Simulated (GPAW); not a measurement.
# BN (Qingsongite): converging an optical spectrum

Which mesh, basis and number of bands does the spectrum of BN (Qingsongite) need?

Main program and level: GPAW 26.7.0; DFT, PBE, plane-wave PAW (GPAW data sets), scalar-relativistic, RPA, optical limit.

## (1) Set-up

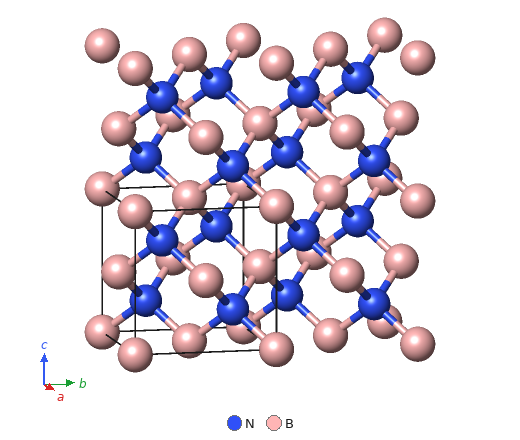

The starting structure, seen slightly off an axis (nitrogen blue, boron pink). 1×2×2 cells are drawn. This picture shows the conventional cell, with its axes. Bonds to atoms that aren't drawn are left out. Some periodic images of atoms are drawn too.

## (2) Ground state

First the ground state: is it a metal or has it a gap?

Input file gs.py:

```python
from ase import Atoms
from ase.dft.bandgap import bandgap
from gpaw import GPAW, PW, FermiDirac

atoms = Atoms(['N', 'B'],
              cell=[[0.000000000000, 1.807500000000, 1.807500000000],
                    [1.807500000000, 0.000000000000, 1.807500000000],
                    [1.807500000000, 1.807500000000, 0.000000000000]],
              scaled_positions=[[0.750000000000, 0.750000000000, 0.750000000000],
                                [0.000000000000, 0.000000000000, 0.000000000000]],
              pbc=[True, True, True])
atoms.calc = GPAW(mode=PW(500), xc='PBE', kpts={'size': (11, 11, 11), 'gamma': True},
                  occupations=FermiDirac(0.05), maxiter=150, txt='gs.txt')
print('energy (eV)', atoms.get_potential_energy())
print('Fermi level (eV)', atoms.calc.get_fermi_level())
print('valence electrons', atoms.calc.get_number_of_electrons())
print('gap (eV)', bandgap(atoms.calc, output=None)[0])
print('direct gap (eV)', bandgap(atoms.calc, direct=True, output=None)[0])
atoms.calc.write('gs.gpw')
```

Started as:

```console
$ OMP_NUM_THREADS=1 python gs.py
```

Numbers of over 12 decimals in the logs are rounded to 6 here.

Output:

```text
__  _  _
 | _ |_)|_||  |
 |__||  | ||/\| - 26.7.0

Versions:
  Python: 3.12.14
  ASE:    3.29.0
  Numpy:  2.5.5
  Scipy:  1.18.1
  Libxc:  7.0.0

Input parameters:
  mode=PW(ecut=500.0),
  kpts=MonkhorstPack(size=(11, 11, 11), gamma=True),
  maxiter=150,
  occupations=Occupations(name='fermi-dirac', width=0.05, fixmagmom=False),
  xc=XC(name='PBE')

Diagonalizing LCAO Hamiltonian
Converting LCAO to pw mode

[...]
|          6 |        18.937 |     0.000 |
|          7 |        20.368 |     0.000 |

Gap: 4.505 eV
Transition (v -> c):
  (s=0, k=0, n=3, [0.00, 0.00, 0.00]) -> (s=0, k=50, n=4, [0.45, 0.45, 0.00])
Direct/indirect transitions are different
Direct gap: 8.794 eV
Transition at: (s=0, k=0, n=3, [0.00, 0.00, 0.00])

--- standard output ---
energy (eV) -16.888443
Fermi level (eV) 12.342739
valence electrons 8.0
gap (eV) 4.505482
direct gap (eV) 8.794418
[key lines of the parts left out:]
Converged in 8 steps
Free energy:     -16.888443
dipole moment: (-3.793056, -3.793056, -3.793056)  # |e|*Ang
```

Wall time 3.6 s (1 thread of Arm Neoverse V2, shared host); peak memory 0.12 GiB.

There is a gap, 4.51 eV on this mesh (points off the mesh can give less), so no carriers' term is needed.

## (3) Bands for the response

At the fixed density, many empty bands are solved on the mesh of the response, since the spectrum sums over them.

Input file nscf.py:

```python
from ase.dft.bandgap import bandgap
from gpaw import GPAW, FermiDirac

calc = GPAW('gs.gpw').fixed_density(kpts={'size': (16, 16, 16), 'gamma': True}, nbands=23, convergence={'bands': 17},
                                    occupations=FermiDirac(0.001), txt='nscf.txt')
print('gap (eV)', bandgap(calc, output=None)[0])
print('direct gap (eV)', bandgap(calc, direct=True, output=None)[0])
print('top band over the Fermi level (eV)', min(calc.get_eigenvalues(kpt=k)[16] for k in range(len(calc.get_ibz_k_points()))) - calc.get_fermi_level())
calc.write('full.gpw', mode='all')
```

Started as:

```console
$ OMP_NUM_THREADS=1 python nscf.py
```

Output:

```text
Diagonalizing LCAO Hamiltonian
Converting LCAO to pw mode
convergence criteria:
- Maximum integral of absolute [eigenst]ate change: 4e-08 eV^2 / valence electron
maximum number of iterations: 150

SCF iterations
|iter     |      energy | eigst |  dens |
|iter:   1||             | +3.15 |       |
|iter:   2||             | +1.34 |       |
|iter:   3||             | -0.99 |       |
|iter:   4||             | -2.68 |       |
|iter:   5||             | -4.56 |       |
|iter:   6||             | -6.15 |       |
|iter:   7||             | -7.50c|       |
SCF steps: 7
  __  _  _
 | _ |_)|_||  |
 |__||  | ||/\| - 26.7.0

Versions:
  Python: 3.12.14
  ASE:    3.29.0
  Numpy:  2.5.5
  Scipy:  1.18.1
  Libxc:  7.0.0

Input parameters:
  mode=PW(ecut=500.0),
  convergence={'bands': 17},
  gpts=array([14, 14, 14]),
  kpts=MonkhorstPack(size=(16, 16, 16), gamma=True),
  maxiter=150,
  nbands=23,
  occupations=Occupations(name='fermi-dirac', width=0.001, fixmagmom=False),
  parallel={},
  xc=XC(name='PBE')

--- standard output ---
gap (eV) 4.401130
direct gap (eV) 8.794418
top band over the Fermi level (eV) 41.582122
```

The job ended after 13 s (1 thread; peak memory 0.15 GiB).

## (4) Dielectric function, RPA

Local fields let the induced charge screen the field inside the cell, which as a rule lowers ε, most along directions where the density is uneven.

Input file df.py:

```python
from gpaw.response.df import DielectricFunction

df = DielectricFunction('full.gpw', frequencies={'type': 'nonlinear', 'domega0': 0.03, 'omega2': 8},
                        ecut=60,
                        eta=0.15,
                        nbands=17,
                        txt='df.txt')
for direction in ['x']:
    df.get_dielectric_function(xc='RPA', direction=direction, filename=f'df_{direction}.csv')
```

Started as:

```console
$ OMP_NUM_THREADS=1 python df.py
```

Output:

```text
Using integrator: PointIntegrator
NonLinearFrequencyDescriptor(from 0.000 to 72.933 eV, 510 points)
Nonperiodic BCs:  [False False False]
Using integrator: PointIntegrator
NonLinearFrequencyDescriptor(from 0.000 to 72.933 eV, 510 points)
Nonperiodic BCs:  [False False False]

Calculating chi0 body with:
    Ground state adapter containing:
    Number of spins: 1
    Number of kpoints: 4096
    Number of irreducible kpoints: 145
    Number of completely occupied states: 4
    Number of partially occupied states: 4

    Linear response parametrization:
    q_c: [0.0, 0.0, 0.0]
[...]
Calculating chi0 optical extensions with:
    Ground state adapter containing:
    Number of spins: 1
    Number of kpoints: 4096
    Number of irreducible kpoints: 145
    Number of completely occupied states: 4
    Number of partially occupied states: 4

    Linear response parametrization:
    Number of frequency points: 510
    Planewave cutoff: 60.0
    Number of bands: 17
    Number of planewaves: 15
    Broadening (eta): 0.15
Integrating chi0 head and wings.

Symmetries of q_c:
    Direct symmetries (Uq -> q): 24
    Indirect symmetries (TUq -> q): 24
In total 48 allowed symmetries.

145 groups of equivalent kpoints. 96.4599609375% reduction.

Integral kind: spectral function wings
```

Wall time 2.9 s (1 thread); peak memory 0.2 GiB.

The Im ε, E ∥ x has structure finer than the step of the table below, so its rows give means over 1 eV, whole bins alone (the curve runs from 0 to 15.0 eV). Peaks (eV: height): 11.9: 14.5, 14.6: 7.20.

Values under the direct gap are tails of Lorentzian lines. The Im ε, E ∥ x by photon energy; means over each step:

| photon energy (eV) | Im ε, E ∥ x |
| --- | --- |
| 1 | 0.00687 |
| 2 | 0.0144 |
| 3 | 0.0234 |
| 4 | 0.0352 |
| 5 | 0.0521 |
| 6 | 0.0794 |
| 7 | 0.132 |
| 8 | 0.289 |
| 9 | 2.02 |
| 10 | 6.57 |
| 11 | 9.40 |
| 12 | 13.2 |
| 13 | 8.51 |
| 14 | 5.90 |

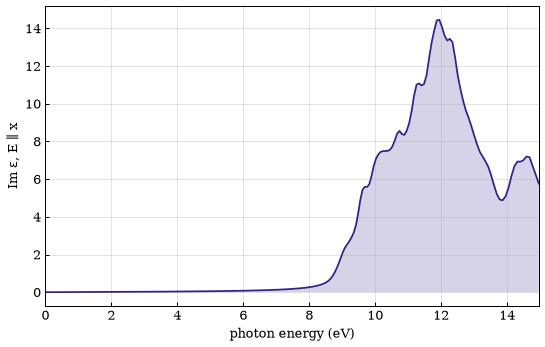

Im ε, E ∥ x against photon energy.

## (5) K-mesh of the sum at mesh points

A plain sum over mesh points converges slowly, because sharp features of the joint density of states are sampled at few places.

Changes to df.py since step 4:

```diff
@@ -5,3 +5,3 @@
                         eta=0.15,
-                        nbands=17,
+                        nbands=14,
                         txt='df.txt')
```

Each run of this series follows a band step on its own mesh, and only the first axis is run.

| k-mesh of the sum at mesh points | electronic dielectric constant ε∞, mean over x, y and z (by symmetry where fewer were run) | against the last (%) | curve against the last (%) | time | memory (GiB) |
| --- | --- | --- | --- | --- | --- |
| 7×7×7 | 4.569 | +0.81 | 19.9 | 4 s | 0.19 |
| 8×8×8 | 4.543 | +0.25 | 21.0 | 4.7 s | 0.19 |
| 11×11×11 | 4.528 | -0.08 | 13.4 | 6.9 s | 0.19 |
| 16×16×16 | 4.532 | +0.00 | 0.0 | 16 s | 0.2 |

The curve's departure is the area between Im ε of a run and of the last, over the area under the last, as far as both reach. Times are for 1 thread of Arm Neoverse V2, shared host, the bands' step included.

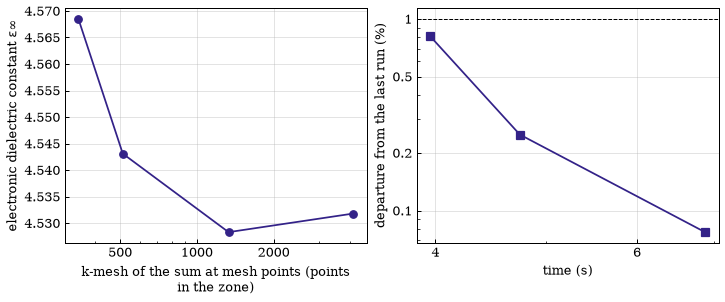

The result against the k-mesh of the sum at mesh points, and its departure from the last run against time; the dashed line marks 1 %.

The Im ε has structure finer than the step of the table below, so its rows give means over 1 eV, whole bins alone (the curve runs from 0 to 15.0 eV). Peaks (eV: height): 7×7×7 10.5: 13.0, 11.3: 12.1, 11.9: 17.9, 13.2: 7.75; 11×11×11 11.9: 14.5, 13.3: 10.1; 16×16×16 11.9: 14.5, 14.6: 7.20.

The runs together. Im ε against photon energy; means over each step:

| photon energy (eV) | 7×7×7 | 11×11×11 | 16×16×16 |
| --- | --- | --- | --- |
| 1 | 0.00709 | 0.00688 | 0.00687 |
| 2 | 0.0149 | 0.0144 | 0.0144 |
| 3 | 0.0242 | 0.0234 | 0.0234 |
| 4 | 0.0365 | 0.0352 | 0.0352 |
| 5 | 0.0544 | 0.0521 | 0.0521 |
| 6 | 0.0838 | 0.0796 | 0.0794 |
| 7 | 0.143 | 0.133 | 0.132 |
| 8 | 0.341 | 0.292 | 0.289 |
| 9 | 2.58 | 2.22 | 2.02 |
| 10 | 7.62 | 6.18 | 6.57 |
| 11 | 9.52 | 9.64 | 9.40 |
| 12 | 11.7 | 12.3 | 13.2 |
| 13 | 6.80 | 9.91 | 8.51 |
| 14 | 5.31 | 5.69 | 5.90 |

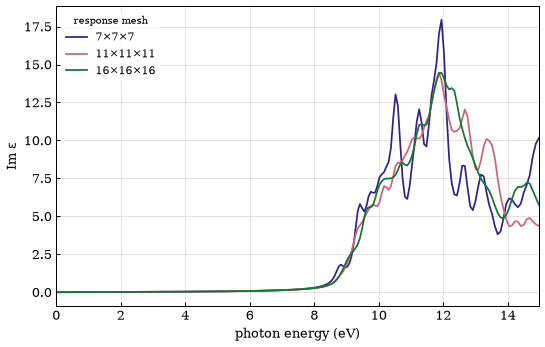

Im ε, plotted against photon energy.

Even the cheapest run, 7×7×7, lies within 1 % of the last. The curve still moves by 13 % between the last two runs.

## (6) Number of bands

Each empty band adds transitions at higher energy and a little to the static response.

Changes to df.py since step 5:

```diff
@@ -5,3 +5,3 @@
                         eta=0.15,
-                        nbands=14,
+                        nbands=6,
                         txt='df.txt')
```

The other runs of the series differ from it in this setting alone.

| number of bands | electronic dielectric constant ε∞, mean over x, y and z (by symmetry where fewer were run) | against the last (%) | time | memory (GiB) |
| --- | --- | --- | --- | --- |
| 6 bands | 3.781 | -16.57 | 16 s | 0.19 |
| 8 bands | 4.384 | -3.25 | 16 s | 0.19 |
| 12 bands | 4.521 | -0.23 | 16 s | 0.2 |
| 17 bands | 4.532 | +0.00 | 16 s | 0.2 |

Times are for 1 thread of Arm Neoverse V2, shared host, the bands' step included.

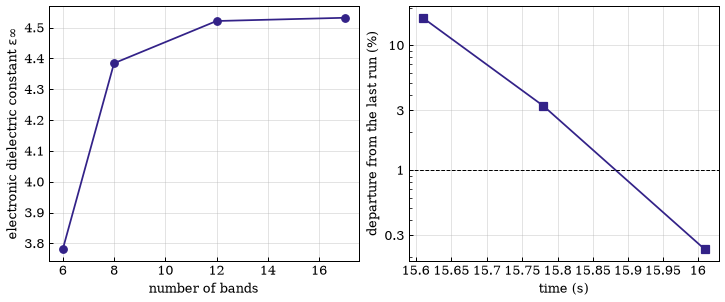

The result against the number of bands, and its departure from the last run against time; the dashed line marks 1 %.

The runs together. Im ε against photon energy; read off at these points:

| photon energy (eV) | 6 bands | 12 bands | 17 bands |
| --- | --- | --- | --- |
| 0.0 | 0 | 0 | 0 |
| 0.5 | 0.00294 | 0.00339 | 0.00339 |
| 1.0 | 0.00596 | 0.00685 | 0.00685 |
| 1.5 | 0.00911 | 0.0105 | 0.0105 |
| 2.0 | 0.0125 | 0.0143 | 0.0143 |
| 2.5 | 0.0162 | 0.0186 | 0.0186 |
| 3.0 | 0.0203 | 0.0233 | 0.0233 |
| 3.5 | 0.0251 | 0.0287 | 0.0287 |
| 4.0 | 0.0306 | 0.0350 | 0.0349 |
| 4.5 | 0.0373 | 0.0425 | 0.0425 |
| 5.0 | 0.0455 | 0.0517 | 0.0517 |
| 5.5 | 0.0560 | 0.0633 | 0.0633 |
| 6.0 | 0.0697 | 0.0785 | 0.0785 |
| 6.5 | 0.0884 | 0.0993 | 0.0993 |
| 7.0 | 0.116 | 0.129 | 0.129 |
| 7.5 | 0.159 | 0.177 | 0.177 |
| 8.0 | 0.240 | 0.265 | 0.266 |
| 8.5 | 0.462 | 0.510 | 0.511 |
| 9.0 | 1.83 | 2.03 | 2.04 |
| 9.5 | 3.99 | 4.36 | 4.37 |
| 10.0 | 6.62 | 6.94 | 6.96 |
| 10.5 | 7.08 | 7.67 | 7.69 |
| 11.0 | 7.84 | 8.79 | 8.81 |
| 11.5 | 10.3 | 11.1 | 11.2 |

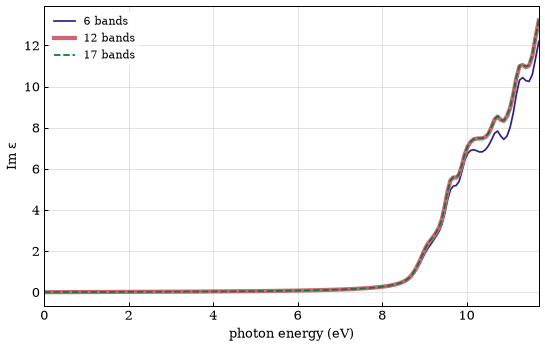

Im ε against photon energy.

From 12 bands on, the result stays within 1 % of the last run, at 98 % of its time.

## (7) Local-field cutoff

This series holds local fields. The dielectric matrix grows with this cutoff, and its cost grows faster.

Input file df.py:

```python
from gpaw.response.df import DielectricFunction

df = DielectricFunction('full.gpw', frequencies={'type': 'nonlinear', 'domega0': 0.03, 'omega2': 8},
                        ecut=10,
                        eta=0.15,
                        nbands=17,
                        txt='df.txt')
for direction in ['x']:
    df.get_dielectric_function(xc='RPA', direction=direction, filename=f'df_{direction}.csv')
```

The other runs of the series differ from it in this setting alone.

| local-field cutoff | electronic dielectric constant ε∞, mean over x, y and z (by symmetry where fewer were run) | against the last (%) | main peak (eV) | curve against the last (%) | time | memory (GiB) |
| --- | --- | --- | --- | --- | --- | --- |
| 10 eV | 4.722 | +7.77 | 11.90 | 16.3 | 16 s | 0.19 |
| 20 eV | 4.722 | +7.77 | 11.90 | 16.3 | 16 s | 0.19 |
| 40 eV | 4.545 | +3.72 | 11.91 | 9.3 | 16 s | 0.2 |
| 60 eV | 4.532 | +3.42 | 11.91 | 9.6 | 16 s | 0.2 |
| 100 eV | 4.477 | +2.16 | 11.94 | 5.9 | 17 s | 0.21 |
| 150 eV | 4.382 | +0.00 | 11.98 | 0.0 | 17 s | 0.27 |

Times are for 1 thread of Arm Neoverse V2, shared host, the bands' step included.

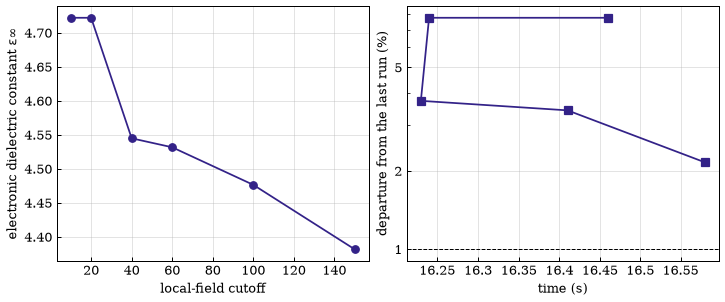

The result against the local-field cutoff, and its departure from the last run against time; the dashed line marks 1 %.

The Im ε has structure finer than the step of the table below, so its rows give means over 1 eV, whole bins alone (the curve runs from 0 to 15.0 eV). Peaks (eV: height): 10 eV 11.9: 15.8, 14.6: 7.60; 60 eV 11.9: 14.5, 14.6: 7.20; 150 eV 11.9: 13.2, 14.7: 7.64.

The runs together. The Im ε by photon energy; means over each step:

| photon energy (eV) | 10 eV | 60 eV | 150 eV |
| --- | --- | --- | --- |
| 1 | 0.00740 | 0.00687 | 0.00635 |
| 2 | 0.0155 | 0.0144 | 0.0133 |
| 3 | 0.0252 | 0.0234 | 0.0215 |
| 4 | 0.0380 | 0.0352 | 0.0322 |
| 5 | 0.0564 | 0.0521 | 0.0475 |
| 6 | 0.0863 | 0.0794 | 0.0721 |
| 7 | 0.145 | 0.132 | 0.119 |
| 8 | 0.319 | 0.289 | 0.256 |
| 9 | 2.27 | 2.02 | 1.75 |
| 10 | 7.29 | 6.57 | 5.58 |
| 11 | 10.3 | 9.40 | 7.96 |
| 12 | 14.4 | 13.2 | 12.2 |
| 13 | 8.82 | 8.51 | 8.81 |
| 14 | 6.21 | 5.90 | 5.94 |

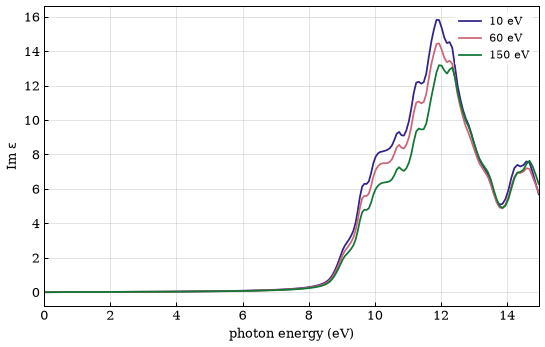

Im ε, plotted against photon energy.

The last two runs still differ by 2.2 %, so the local-field cutoff isn't converged to 1 % within this series. The curve still moves by 6 % between the last two runs. The first 2 runs hold no local fields at all, since the cutoff lies under the shortest reciprocal vector.

## (8) Summary of results

```json
{
  "k-mesh of the sum at mesh points": "7×7×7 (4.569, 4 s)",
  "number of bands": "12 bands (4.521, 16 s)",
  "local-field cutoff": "not converged (4.382, 17 s)"
}
```

Settings that hold the static response within 1 %: number of bands: 12 bands; k-mesh of the sum at mesh points: 7×7×7. Not converged here: local-field cutoff. The static response is most sensitive to the number of bands, where the cheapest run is off by 16.6 %. Converging each setting alone doesn't prove that they hold together. Convergence concerns the numerics only. Excitons and phonon-assisted transitions are missing; PBE gaps are as a rule too small, which pulls the onset down and ε∞ up. The sum runs over mesh points, so small or evenly spaced maxima can still be ripples of the mesh.

[Machine, clock and banner lines and Python warnings are left out of the logs.]

[Logs are printed without paths, hosts, clocks, repeated set-up lines and the standing remarks that a program may print on its own settings, such as how far it seeks lower states.]

[Hosts, paths, dates, database ids (printed as entryN), source tags and the programs' standing remarks are cut or masked in the printed files.]
